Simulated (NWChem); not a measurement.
# AgCl (silver chloride) at HF/def2-TZVP (core potential)

Wanted: a geometry optimisation of AgCl (silver chloride). 

The results are computed with NWChem 7.3.0.

**The experiment to reproduce.**

From Huber and Herzberg, Constants of Diatomic Molecules, for the gas: bond length 2.28079 Å.

How close the calculation comes is told below.

### Step 1. Starting point

AgCl: 2 atoms, total charge 0, spin state singlet. As SMILES, `[Cl][Ag]`. Geometry: relaxed at PBE0-D4/def2-TZVP. The run starts from this shape.

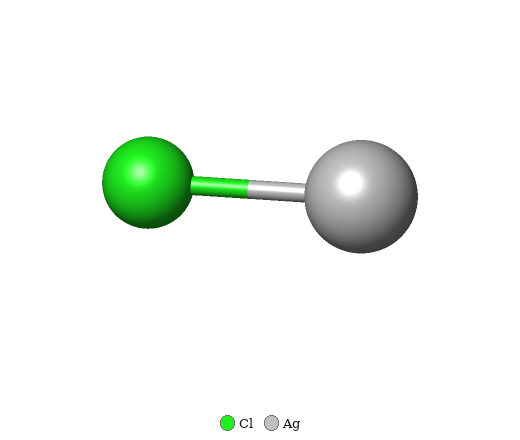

The structure, seen from a chosen angle (chlorine green, silver light grey).

### Step 2. A geometry optimisation at HF/def2-TZVP (core potential)

Contents of mymol.nw:

```
start mymol
memory 2200 mb
charge 0
geometry
Cl    0.987600   -0.377500    0.491000
Ag   -0.958100    0.317400   -0.487000
end
basis spherical bse
* library def2-TZVP
end
ecp bse
Ag library def2-TZVP
end
scf
thresh 1e-08
maxiter 80
print low
end
driver
tight
maxiter 40
end
task scf optimize
```

The run is started by

```console
$ nwchem mymol.nw > mymol.out
```

Output:

```text
[...]
 Group name             C4v
[...]
  functions       =    77
[...]
  wavefunction    = RHF
[...]
         Total SCF energy =   -605.671180418464
[...]
@    0    -605.67118042  0.0D+00  0.02049  0.02049  0.00000  0.00000     10.7
[...]
         Total SCF energy =   -605.672068501079
[...]
@    1    -605.67285870 -1.7D-03  0.00236  0.00236  0.04433  0.07678     27.3
[...]
@    2    -605.67288707 -2.8D-05  0.00003  0.00003  0.00693  0.01200     41.9
[...]
         Total SCF energy =   -605.672887074077
[...]
         Total SCF energy =   -605.672887074077
[...]
@    3    -605.67288707 -4.2D-09  0.00000  0.00000  0.00008  0.00014     49.2
[...]
         Total SCF energy =   -605.672887074144
      One-electron energy =  -1041.328120094739
      Two-electron energy =    363.837153645521
 Nuclear repulsion energy =     71.818079375073
        Time for solution =      3.5s
 Line search:
[...]
         Total SCF energy =   -605.672887074144
[...]
                         RHF ENERGY GRADIENTS
    atom               coordinates                        gradient
                 x          y          z           x          y          z
   1 Cl      0.000000   0.000000   3.261152    0.000000   0.000000  -0.000000
   2 Ag      0.000000   0.000000  -1.236323    0.000000   0.000000   0.000000
[...]
@    4    -605.67288707 -6.7D-11  0.00000  0.00000  0.00000  0.00000     55.1
[...]
      Optimization converged
[...]
@    4    -605.67288707 -6.7D-11  0.00000  0.00000  0.00000  0.00000     55.1
[...]
```

Wall time 56 s (1 thread of Intel Xeon 6975P-C (Granite Rapids), shared host); peak memory 0.11 GiB.

Steps, from the record of the run:

```tsv
step	energy from the first frame kept (eV)
0	0.0000
1	-0.0457
2	-0.0464
3	-0.0464
4	-0.0464
```

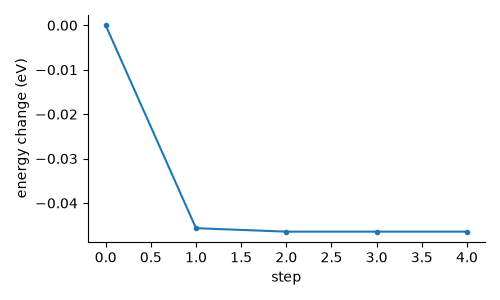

Energy along the run.

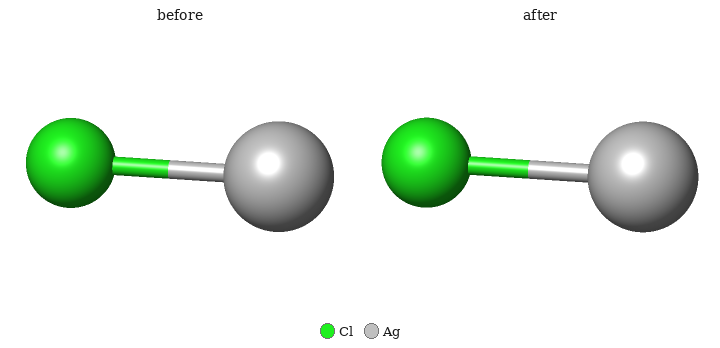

Before and after, at one scale.

After the run. Bond lengths: Cl1–Ag2 2.380 Å.

### Step 3. Summary of results

At HF/def2-TZVP (core potential):

| quantity | value |
| --- | --- |
| total energy at the end | -605.67289 Eh |
| bond length | 2.380 Å |

**Reading.** At the final geometry: Bond lengths: Cl1–Ag2 2.380 Å. The optimisation took 5 steps and changed the energy by -0.046 eV. The measured bond length is 2.281 Å (Huber and Herzberg, Constants of Diatomic Molecules); the computed value is 0.099 Å (4 %) too high.
